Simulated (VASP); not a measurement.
# Bands of TlBiS₂ along high-symmetry lines

TlBiS₂, trigonal, space group R3̄m (No. 166); a = 4.104 Å and c = 21.872 Å. The bands below were computed with LDA in VASP (a plane-wave cutoff of 350 eV and 6 × 6 × 6 k-points). Dots are the computed points. Zero is the top of the valence band.

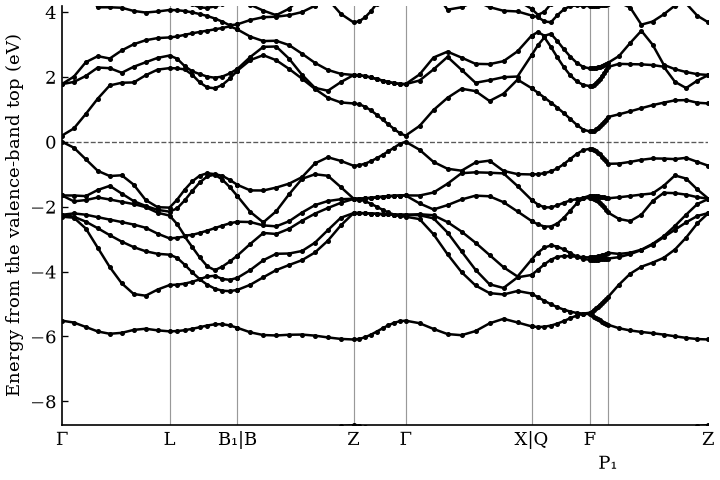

Both band edges lie at Γ on this path. The smallest gap on the path, 0.19 eV, is a vertical one to within 0.01 eV. The uppermost set of filled bands, seven in number, spans 6.1 eV on these lines. The run leaves out spin–orbit coupling, which for Bi and Tl splits and shifts bands noticeably.

Measured cost: 23 s on 8 MPI ranks of Intel Xeon 6975P-C (Granite Rapids), shared host (VASP, SCF and bands, LDA, TlBiS2, 4 atoms, k-mesh 6×6×6, cutoff 350 eV).
